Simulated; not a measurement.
**GaP: a line through a two-coordinate scan**

Aim: follow the energy of GaP (P6_3mc, No. 186; 4 atoms in the cell) along one coordinate, lattice constant c, with the other held at lattice constant a (and b) = 3.804 Å.

Program: an electronic-structure code. Level of theory: DFT PBEsol, scalar-relativistic, plane waves, PAW. These are calculated values, not measurements.

41 further runs of the same task are left out: 41 set aside as unsound or not needed.

## 1. The system as given

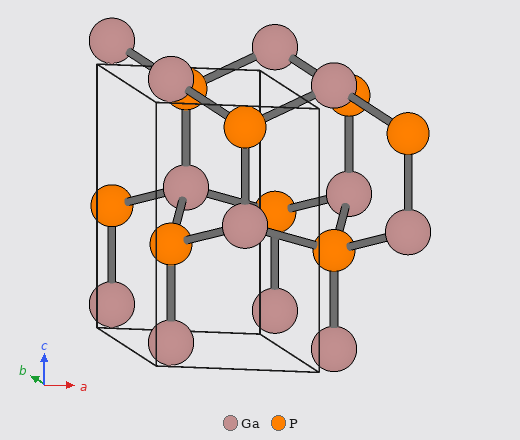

Start, viewed slightly off an axis; gallium pink, phosphorus orange. 2×2×1 cells are drawn. Atoms on the faces are drawn again on the opposite ones.

Coordinates:

```
Ga P
1.0
     3.83283    0.00000    0.00000
    -1.91641    3.31933    0.00000
     0.00000    0.00000    6.31831
Ga P
2 2
Cartesian
  1.9164 1.1064 3.1595
  0.0000 2.2129 0.0004
  1.9164 1.1064 5.5218
  0.0000 2.2129 2.3627
```

It goes back to an entry of the Materials Project, which need not be the stable form.

It is the result of an earlier relaxation at this level (volume 20.10 Å³/atom; gap on the mesh: 1.29 eV).

## 2. What is varied

The energy is mapped over the lattice constants a and c of the conventional cell.

The axes are (1) lattice constant a (and b): 9 values from 3.718 to 3.948 Å; (2) lattice constant c: 9 values from 5.560 to 7.077 Å.

Nothing else is relaxed (fractional coordinates fixed). Energies count from the relaxed crystal. Points are written as (first, second).

## 3. Grid point (3.804 Å, 5.560 Å)

File input.yaml:

```yaml
crystal:
  lattice:
    - [3.8041, 0.0, 0.0]
    - [-1.90205, 3.2944472386, 0.0]
    - [0.0, 0.0, 5.5601]
  atoms:
    - { symbol: Ga, position: [0.6666666667, 0.3333333333, 0.5000601198] }
    - { symbol: Ga, position: [0.3333333333, 0.6666666667, 6.01198e-05] }
    - { symbol: P, position: [0.6666666667, 0.3333333333, 0.8739398802] }
    - { symbol: P, position: [0.3333333333, 0.6666666667, 0.3739398802] }
basis:
  ecutwfc: 420
kpoints:
  mp_grid: { grid: [9, 9, 4] }
hamiltonian:
  xc: pbesol
scf:
  occupations: { method: gaussian, width: 0.05 }
output:
  forces: true
  stress: true
  eigenvalues: true
```

Run with:

```sh
dft run input.yaml --threads 1 --pin off --max-ram 2048MiB --backend cpu --events-out ev --progress --plain --runs-dir out
```

Output, cut to the lines that bear on the results:

```text
Warning: RAYON_NUM_THREADS=1 ignored (pool sized by the plan → 1); use --threads N
[...]
Pseudopotentials: kind: paw
Pseudopotential: Ga, paw, valence charge 13, recommended cutoff 420 eV (normal), Ga.paw
Pseudopotential: P, paw, valence charge 5, recommended cutoff 420 eV (normal), P.paw
Functional definition: PBEsol
[...]
Crystal: 4 atoms, lattice volume = 69.681 Å³
Basis set: ecut = 420 eV, 1387 PW (Γ), exchange–correlation on 54×54×80 points (8 copies of the dense FFT grid, shifted against one another)
Bands: 22, of which v1, the nominal top of the filled ones, is band 18 counted from 1 (17 counted from 0)
Symmetry: 12 space group operations
Space group: P63mc (ITA 186), of the structure as read, at distance tolerance 4.1e-5 Å
k-points: 36 of 324 (time reversal used)
[...]
SCF iter   1: F=—  HF=-8966.878138 eV  |F-HF|=—  |Δ(HF+E_count)|=         —  Δρ=4.72e-3  dr2=1.49e-2  ethr=1.77e-3  ⟨swp⟩=6.5  Hψ=3974  notcnv=0
[...]
SCF iter   7: F=-8966.872965 eV  HF=-8966.872965 eV  |F-HF|=5.70e-9  |Δ(HF+E_count)|=   2.10e-7  Δρ=2.32e-6  dr2=3.62e-9  ethr=2.78e-10  ⟨swp⟩=6.2  Hψ=3482  notcnv=0
[...]
SCF converged after 7 iterations
Free energy (F): -8966.872965 eV
[...]
E sigma→0 (E₀):  -8966.872965 eV
Fermi energy:    9.293076 eV
[...]
--- Forces (eV/Å), atoms counted from 1 ---
  atom   1  Ga    -0.00000000     0.00000000    -2.64415194
  atom   2  Ga    -0.00000000    -0.00000000    -2.64415194
  atom   3  P      0.00000000     0.00000000     2.64414902
  atom   4  P      0.00000000    -0.00000000     2.64414902
[...]
--- Stress (GPa, compression-positive) ---
        5.663417       0.000000       0.000000
        0.000000       5.663417       0.000000
        0.000000       0.000000      48.781090
  P = ⅓ Tr σ = 20.0360 GPa (200.360 kbar)
--- Band table (eV; the first three rows and the last of 36) ---
  k-point 0: bands = ["-6.1668", "-6.0187", "-5.8790", "-5.8790", "-5.8334", "-5.8334", "-5.7798", "-5.7798", "-5.7393", "-5.7393", "-4.7273", "-1.2763", "1.3056", "6.9261", "6.9261", "9.0794", "9.0892", "9.0892", "9.4922", "12.0173", "12.0173", "12.0865"]
[...]
```

Wall time 3 s (1 thread of Intel Xeon 6975P-C (Granite Rapids), shared host); peak memory 0.42 GiB.

That is 302 meV/atom from the zero.

## 4. The run at (3.804 Å, 5.939 Å)

input.yaml, as its differences from that of step 3:

```diff
@@ -4,3 +4,3 @@
     - [-1.90205, 3.2944472386, 0.0]
-    - [0.0, 0.0, 5.5601]
+    - [0.0, 0.0, 5.9392]
   atoms:
```

Run with:

```sh
dft run input.yaml --threads 1 --pin off --max-ram 2048MiB --backend cpu --events-out ev --progress --plain --runs-dir out
```

Output, cut to the lines that bear on the results:

```text
Warning: RAYON_NUM_THREADS=1 ignored (pool sized by the plan → 1); use --threads N
[...]
[... 4 set-up lines as earlier in the session ...]
[...]
Crystal: 4 atoms, lattice volume = 74.432 Å³
Basis set: ecut = 420 eV, 1459 PW (Γ), exchange–correlation on 54×54×80 points (8 copies of the dense FFT grid, shifted against one another)
Bands: 22, of which v1, the nominal top of the filled ones, is band 18 counted from 1 (17 counted from 0)
[... 1 set-up line as earlier in the session ...]
Space group: P63mc (ITA 186), of the structure as read, at distance tolerance 4.2e-5 Å
k-points: 36 of 324 (time reversal used)
[...]
SCF iter   1: F=—  HF=-8967.832160 eV  |F-HF|=—  |Δ(HF+E_count)|=         —  Δρ=4.80e-3  dr2=2.11e-2  ethr=1.77e-3  ⟨swp⟩=6.3  Hψ=3944  notcnv=0
[...]
SCF iter   7: F=-8967.825191 eV  HF=-8967.825191 eV  |F-HF|=5.70e-9  |Δ(HF+E_count)|=   2.56e-7  Δρ=2.21e-6  dr2=4.32e-9  ethr=2.78e-10  ⟨swp⟩=6.6  Hψ=3453  notcnv=0
[...]
SCF converged after 7 iterations
Free energy (F): -8967.825191 eV
[...]
E sigma→0 (E₀):  -8967.825191 eV
Fermi energy:    8.656152 eV
[...]
--- Forces (eV/Å), atoms counted from 1 ---
  atom   1  Ga    -0.00000000     0.00000000    -0.77442983
  atom   2  Ga     0.00000000    -0.00000000    -0.77442983
  atom   3  P     -0.00000000     0.00000000     0.77442917
  atom   4  P     -0.00000000    -0.00000000     0.77442917
[...]
--- Stress (GPa, compression-positive) ---
        3.462484      -0.000000      -0.000000
        0.000000       3.462484       0.000000
       -0.000000       0.000000      18.123903
  P = ⅓ Tr σ = 8.3496 GPa (83.496 kbar)
--- Band table (eV; the first three rows and the last of 36) ---
[... band rows left out ...]
[...]
```

Run time: 2.9 s. Hardware: 1 thread of Intel Xeon 6975P-C (Granite Rapids), shared host; peak memory 0.36 GiB.

On the map this point reads 64 meV/atom.

## 5. The run at (3.804 Å, 6.129 Å)

input.yaml, as its differences from that of step 4:

```diff
@@ -4,3 +4,3 @@
     - [-1.90205, 3.2944472386, 0.0]
-    - [0.0, 0.0, 5.9392]
+    - [0.0, 0.0, 6.1288]
   atoms:
```

Run with:

```sh
dft run input.yaml --threads 1 --pin off --max-ram 2048MiB --backend cpu --events-out ev --progress --plain --runs-dir out
```

Output, cut to the lines that bear on the results:

```text
[...]
SCF converged after 7 iterations
Free energy (F): -8968.015245 eV
[...]
E sigma→0 (E₀):  -8968.015245 eV
Fermi energy:    8.363877 eV
[...]
--- Forces (eV/Å), atoms counted from 1 ---
  atom   1  Ga     0.00000000     0.00000000    -0.25260347
  atom   2  Ga    -0.00000000    -0.00000000    -0.25260347
  atom   3  P      0.00000000     0.00000000     0.25260508
  atom   4  P     -0.00000000    -0.00000000     0.25260508
[...]
--- Stress (GPa, compression-positive) ---
        2.590582      -0.000000       0.000000
        0.000000       2.590582      -0.000000
        0.000000      -0.000000       7.972516
  P = ⅓ Tr σ = 4.3846 GPa (43.846 kbar)
--- Band table (eV; the first three rows and the last of 36) ---
  k-point 0: bands = ["-7.0958", "-6.9884", "-6.9726", "-6.9726", "-6.9540", "-6.9540", "-6.8779", "-6.8779", "-6.8510", "-6.8510", "-5.2668", "-2.8731", "0.6246", "6.3183", "6.3183", "7.6318", "7.7686", "7.7686", "8.9577", "10.0458", "11.2102", "11.2102"]
[...]
```

Wall time 3.1 s (1 thread of Intel Xeon 6975P-C (Granite Rapids), shared host); peak memory 0.38 GiB.

On the map this point reads 16 meV/atom.

## 6. Grid point (3.804 Å, 6.318 Å)

input.yaml, as its differences from that of step 5:

```diff
@@ -4,3 +4,3 @@
     - [-1.90205, 3.2944472386, 0.0]
-    - [0.0, 0.0, 6.1288]
+    - [0.0, 0.0, 6.3183073272]
   atoms:
```

Run with:

```sh
dft run input.yaml --threads 1 --pin off --max-ram 2048MiB --backend cpu --events-out ev --progress --plain --runs-dir out
```

Output, cut to the lines that bear on the results:

```text
Warning: RAYON_NUM_THREADS=1 ignored (pool sized by the plan → 1); use --threads N
[...]
[... 4 set-up lines as earlier in the session ...]
[...]
Crystal: 4 atoms, lattice volume = 79.184 Å³
Basis set: ecut = 420 eV, 1533 PW (Γ), exchange–correlation on 54×54×90 points (8 copies of the dense FFT grid, shifted against one another)
Bands: 22, of which v1, the nominal top of the filled ones, is band 18 counted from 1 (17 counted from 0)
[... 1 set-up line as earlier in the session ...]
Space group: P63mc (ITA 186), of the structure as read, at distance tolerance 4.3e-5 Å
k-points: 36 of 324 (time reversal used)
[...]
SCF iter   1: F=—  HF=-8968.085756 eV  |F-HF|=—  |Δ(HF+E_count)|=         —  Δρ=4.52e-3  dr2=2.54e-2  ethr=1.77e-3  ⟨swp⟩=6.3  Hψ=3997  notcnv=0
[...]
SCF iter   7: F=-8968.073903 eV  HF=-8968.073903 eV  |F-HF|=1.29e-8  |Δ(HF+E_count)|=   6.17e-7  Δρ=3.21e-6  dr2=8.64e-9  ethr=2.78e-10  ⟨swp⟩=7.5  Hψ=3796  notcnv=0
[...]
SCF converged after 7 iterations
Free energy (F): -8968.073903 eV
[...]
E sigma→0 (E₀):  -8968.073903 eV
Fermi energy:    8.087535 eV
[...]
--- Forces (eV/Å), atoms counted from 1 ---
  atom   1  Ga     0.00000000     0.00000000     0.07348248
  atom   2  Ga     0.00000000    -0.00000000     0.07348248
  atom   3  P     -0.00000000     0.00000000    -0.07348051
  atom   4  P      0.00000000    -0.00000000    -0.07348051
[...]
--- Stress (GPa, compression-positive) ---
        1.828553       0.000000       0.000000
        0.000000       1.828553       0.000000
        0.000000       0.000000       0.310611
  P = ⅓ Tr σ = 1.3226 GPa (13.226 kbar)
--- Band table (eV; the first three rows and the last of 36) ---
[... band rows left out ...]
[...]
```

It took 3.1 s on 1 thread of Intel Xeon 6975P-C (Granite Rapids), shared host; peak memory 0.38 GiB.

Energy on the map's scale: 1.7 meV/atom.

## 7. The run at (3.804 Å, 6.508 Å)

input.yaml, as its differences from that of step 6:

```diff
@@ -4,3 +4,3 @@
     - [-1.90205, 3.2944472386, 0.0]
-    - [0.0, 0.0, 6.3183073272]
+    - [0.0, 0.0, 6.5079]
   atoms:
```

Run with:

```sh
dft run input.yaml --threads 1 --pin off --max-ram 2048MiB --backend cpu --events-out ev --progress --plain --runs-dir out
```

Output, cut to the lines that bear on the results:

```text
[...]
SCF converged after 7 iterations
Free energy (F): -8968.033993 eV
[...]
E sigma→0 (E₀):  -8968.033993 eV
Fermi energy:    7.763869 eV
[...]
--- Forces (eV/Å), atoms counted from 1 ---
  atom   1  Ga     0.00000000     0.00000000     0.24800377
  atom   2  Ga     0.00000000    -0.00000000     0.24800377
  atom   3  P     -0.00000000     0.00000000    -0.24800137
  atom   4  P      0.00000000    -0.00000000    -0.24800137
[...]
--- Stress (GPa, compression-positive) ---
        1.157259       0.000000      -0.000000
        0.000000       1.157259       0.000000
       -0.000000       0.000000      -5.407296
  P = ⅓ Tr σ = -1.0309 GPa (-10.309 kbar)
--- Band table (eV; the first three rows and the last of 36) ---
  k-point 0: bands = ["-7.7159", "-7.6475", "-7.6475", "-7.6443", "-7.6351", "-7.6351", "-7.5583", "-7.5583", "-7.5417", "-7.5417", "-5.5770", "-3.7360", "0.2804", "5.9385", "5.9385", "6.7198", "7.0363", "7.0363", "8.5243", "8.6140", "10.7427", "10.7644"]
[...]
```

Run time: 3.4 s. Hardware: 1 thread of Intel Xeon 6975P-C (Granite Rapids), shared host; peak memory 0.38 GiB.

On the map this point reads 12 meV/atom.

## 8. Grid point (3.804 Å, 6.697 Å)

input.yaml, as its differences from that of step 7:

```diff
@@ -4,3 +4,3 @@
     - [-1.90205, 3.2944472386, 0.0]
-    - [0.0, 0.0, 6.5079]
+    - [0.0, 0.0, 6.6974]
   atoms:
```

Run with:

```sh
dft run input.yaml --threads 1 --pin off --max-ram 2048MiB --backend cpu --events-out ev --progress --plain --runs-dir out
```

Output, cut to the lines that bear on the results:

```text
[...]
SCF converged after 7 iterations
Free energy (F): -8967.921116 eV
[...]
E sigma→0 (E₀):  -8967.921116 eV
Fermi energy:    7.250546 eV
[...]
--- Forces (eV/Å), atoms counted from 1 ---
  atom   1  Ga     0.00000000     0.00000000     0.30505426
  atom   2  Ga     0.00000000    -0.00000000     0.30505426
  atom   3  P     -0.00000000     0.00000000    -0.30505108
  atom   4  P      0.00000000    -0.00000000    -0.30505108
[...]
--- Stress (GPa, compression-positive) ---
        0.563702      -0.000000      -0.000000
        0.000000       0.563702       0.000000
       -0.000000       0.000000      -9.598582
  P = ⅓ Tr σ = -2.8237 GPa (-28.237 kbar)
--- Band table (eV; the first three rows and the last of 36) ---
  k-point 0: bands = ["-8.0178", "-7.9655", "-7.9655", "-7.9609", "-7.9549", "-7.9549", "-7.8806", "-7.8806", "-7.8680", "-7.8680", "-5.7266", "-4.1169", "0.1271", "5.7563", "5.7563", "6.2705", "6.7092", "6.7092", "7.7903", "8.4448", "10.2946", "10.5599"]
[...]
```

It took 2.9 s on 1 thread of Intel Xeon 6975P-C (Granite Rapids), shared host; peak memory 0.39 GiB.

On the map this point reads 40 meV/atom.

## 9. Grid point (3.804 Å, 6.887 Å)

input.yaml, as its differences from that of step 8:

```diff
@@ -4,3 +4,3 @@
     - [-1.90205, 3.2944472386, 0.0]
-    - [0.0, 0.0, 6.6974]
+    - [0.0, 0.0, 6.887]
   atoms:
@@ -22 +22,5 @@
   eigenvalues: true
+  write_density: true
+  write_potential: true
+  elf: true
+  volumetric_format: npy
```

Run with:

```sh
dft run input.yaml --threads 1 --pin off --max-ram 2048MiB --backend cpu --events-out ev --progress --plain --runs-dir out
```

Output, cut to the lines that bear on the results:

```text
[...]
SCF converged after 7 iterations
Free energy (F): -8967.755215 eV
[...]
E sigma→0 (E₀):  -8967.755215 eV
Fermi energy:    6.760932 eV
[...]
--- Forces (eV/Å), atoms counted from 1 ---
  atom   1  Ga     0.00000000     0.00000000     0.27167857
  atom   2  Ga    -0.00000000    -0.00000000     0.27167857
  atom   3  P      0.00000000     0.00000000    -0.27167490
  atom   4  P      0.00000000    -0.00000000    -0.27167490
[...]
--- Stress (GPa, compression-positive) ---
        0.036914       0.000000      -0.000000
        0.000000       0.036914       0.000000
       -0.000000       0.000000     -12.598240
  P = ⅓ Tr σ = -4.1748 GPa (-41.748 kbar)
--- Band table (eV; the first three rows and the last of 36) ---
  k-point 0: bands = ["-8.3121", "-8.2703", "-8.2703", "-8.2675", "-8.2611", "-8.2611", "-8.1903", "-8.1903", "-8.1811", "-8.1811", "-5.8736", "-4.4682", "-0.0177", "5.5793", "5.5793", "5.8158", "6.4056", "6.4056", "7.1139", "8.2771", "9.9080", "10.3654"]
[...]
```

It took 4.1 s on 1 thread of Intel Xeon 6975P-C (Granite Rapids), shared host; peak memory 0.4 GiB.

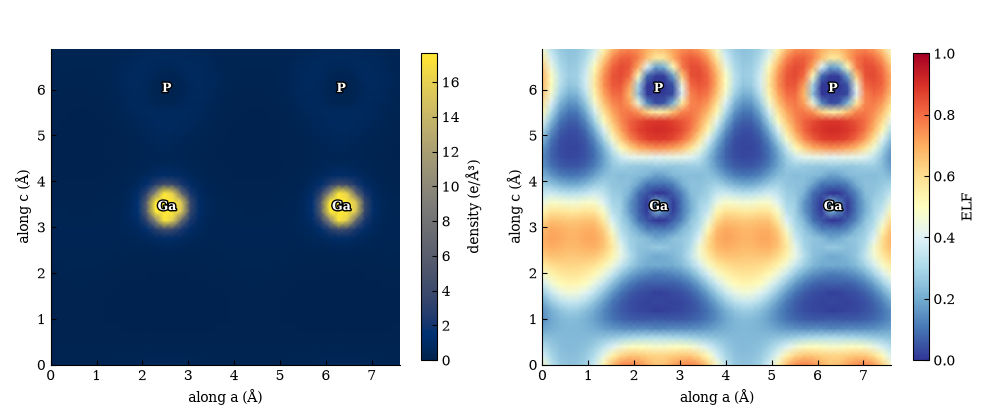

Density (left) and ELF (right) in a lattice plane of the grid's cell (edges 3.80 and 6.89 Å, at 0.333 of the third edge), which holds Ga and P. Only atoms in the plane are labelled; the density scale stops at 17.65 e/Å³. Both are smooth fields of the valence electrons: close to the nuclei they are not physical.

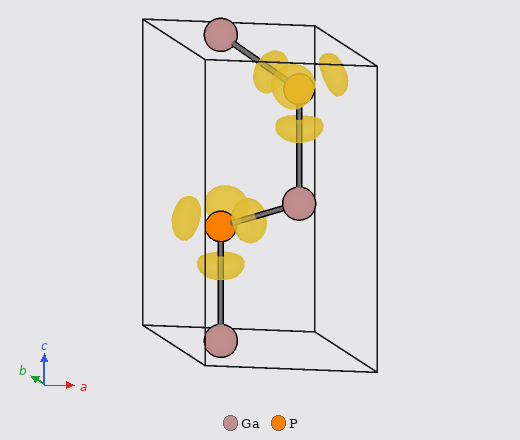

Surface of ELF = 0.85, drawn in one cell.

Maxima of ELF outside the ion cores: 0.91 on the P–Ga line, 0.9 Å from P.

That is 81 meV/atom from the zero.

## 10. Point (3.804 Å, 7.077 Å)

input.yaml, as its differences from that of step 9:

```diff
@@ -4,3 +4,3 @@
     - [-1.90205, 3.2944472386, 0.0]
-    - [0.0, 0.0, 6.887]
+    - [0.0, 0.0, 7.0765]
   atoms:
@@ -22,5 +22 @@
   eigenvalues: true
-  write_density: true
-  write_potential: true
-  elf: true
-  volumetric_format: npy
```

Run with:

```sh
dft run input.yaml --threads 1 --pin off --max-ram 2048MiB --backend cpu --events-out ev --progress --plain --runs-dir out
```

Output, cut to the lines that bear on the results:

```text
Warning: RAYON_NUM_THREADS=1 ignored (pool sized by the plan → 1); use --threads N
[...]
[... 4 set-up lines as earlier in the session ...]
[...]
Crystal: 4 atoms, lattice volume = 88.686 Å³
Basis set: ecut = 420 eV, 1739 PW (Γ), exchange–correlation on 54×54×96 points (8 copies of the dense FFT grid, shifted against one another)
Bands: 22, of which v1, the nominal top of the filled ones, is band 18 counted from 1 (17 counted from 0)
[... 1 set-up line as earlier in the session ...]
Space group: P63mc (ITA 186), of the structure as read, at distance tolerance 4.5e-5 Å
k-points: 36 of 324 (time reversal used)
[...]
SCF iter   1: F=—  HF=-8967.561320 eV  |F-HF|=—  |Δ(HF+E_count)|=         —  Δρ=3.86e-3  dr2=2.23e-2  ethr=1.77e-3  ⟨swp⟩=6.1  Hψ=3905  notcnv=0
[...]
SCF iter   7: F=-8967.552128 eV  HF=-8967.552128 eV  |F-HF|=1.42e-8  |Δ(HF+E_count)|=   6.59e-7  Δρ=2.69e-6  dr2=8.81e-9  ethr=2.78e-10  ⟨swp⟩=7.4  Hψ=3584  notcnv=0
[...]
SCF converged after 7 iterations
Free energy (F): -8967.552128 eV
[...]
E sigma→0 (E₀):  -8967.552128 eV
Fermi energy:    6.320846 eV
[...]
--- Forces (eV/Å), atoms counted from 1 ---
  atom   1  Ga     0.00000000     0.00000000     0.16959774
  atom   2  Ga     0.00000000    -0.00000000     0.16959774
  atom   3  P      0.00000000     0.00000000    -0.16959325
  atom   4  P      0.00000000    -0.00000000    -0.16959325
[...]
--- Stress (GPa, compression-positive) ---
       -0.431008       0.000000       0.000000
       -0.000000      -0.431008      -0.000000
        0.000000      -0.000000     -14.667212
  P = ⅓ Tr σ = -5.1764 GPa (-51.764 kbar)
--- Band table (eV; the first three rows and the last of 36) ---
[... band rows left out ...]
[...]
```

Wall time 3 s (1 thread of Intel Xeon 6975P-C (Granite Rapids), shared host); peak memory 0.4 GiB.

Energy on the map's scale: 132 meV/atom.

## 11. What came out

```
lattice constant c (Å)  step  energy (meV/atom)  slope (meV/atom per Å)  pressure (GPa)  band gap on the k-mesh (eV)  largest force on an atom (eV/Å)
                 5.560     3                302                    −954            20.0                         0.40                             2.64
                 5.750     –                155                    −615            13.5                         0.69                             1.55
                 5.939     4                 64                    −354             8.3                         0.95                             0.77
                 6.129     5                 16                    −156             4.4                         1.19                             0.25
                 6.318     6                1.7                      −6             1.3                         1.40                             0.07
                 6.508     7                 12                     106            −1.0                         1.46                             0.25
                 6.697     8                 40                     188            −2.8                         1.08                             0.30
                 6.887     9                 81                     246            −4.2                         0.71                             0.27
                 7.077    10                132                     287            −5.2                         0.39                             0.17
```

Energies count from the relaxed crystal. Rows without a step come from runs not printed here or follow by symmetry. Slopes come from the forces (and the stress, where the cell changes), not from differences of energies.

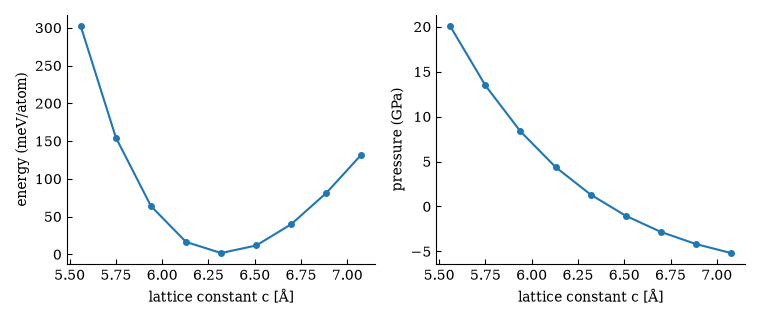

Energy and pressure along the line.

**Reading.** Along the line the energy is lowest at 6.318 Å, 1.7 meV/atom from the zero. Energies and slopes round the minimum, fitted together, put the minimum at 6.3269 Å, with a curvature of about 670 meV/atom per Å². The well is lopsided: two grid steps out, the energy rises by 62 meV/atom towards smaller values and 38 meV/atom towards larger ones. The highest point computed, at 5.560 Å, lies 300 meV/atom above the lowest. This is one cut through a surface in two coordinates; the map's lowest point lies off it. The gap on the mesh closes on part of the grid.

The gaps are Kohn-Sham values of a semilocal functional, not quasiparticle or optical gaps. Such gaps usually fall short of the measured ones.
